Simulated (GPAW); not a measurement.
# Electron bands of BaAlSiH

BaAlSiH, trigonal, space group P3m1 (No. 156); a = 4.334 Å and c = 5.263 Å. These bands were computed with LDA in GPAW (a plane-wave cutoff of 600 eV). Dots are the computed points. Zero is the top of the valence band.

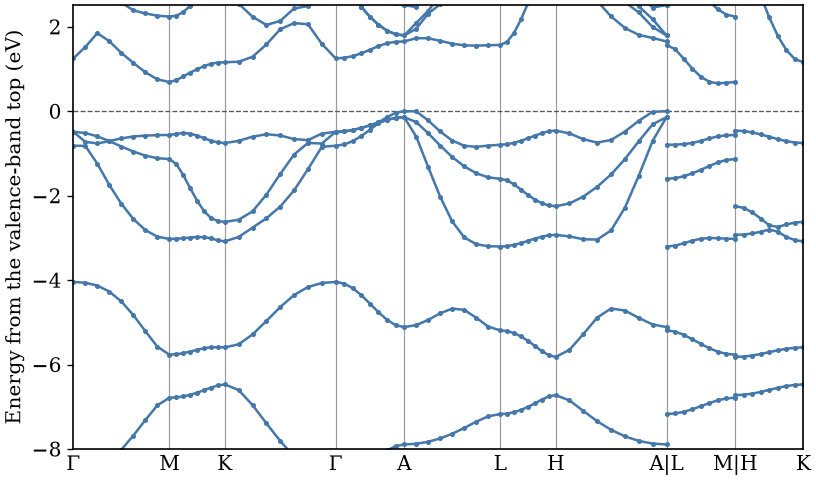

Along this path the valence-band top lies at A and the conduction-band bottom between M and L (about 25 % of the way from M). That makes an indirect gap of 0.66 eV. Vertical transitions start at 1.24 eV, between M and L (about 12 % of the way from M). The top valence bands (3 of them) reach down to −3.2 eV. A gap of 0.8 eV parts them from the next set. Gaps from LDA tend to fall short of measured ones, often by a third or more. Spin–orbit coupling isn't included. The run says nothing on whether this crystal structure is the stable one.

Wall times in the study that this comes from, which may hold more runs than are used here (GPAW, LDA, BaAlSiH, 4 atoms, cutoff 600 eV), all on 4 MPI ranks of Arm Neoverse V1, shared host:

| run | k-mesh | wall time |
| --- | --- | --- |
| SCF | 6×6×4 | 8.4 s |
| bands | – | 17 s |

Each time is that of one step. Some steps read the files of earlier runs, which need not all be listed here.
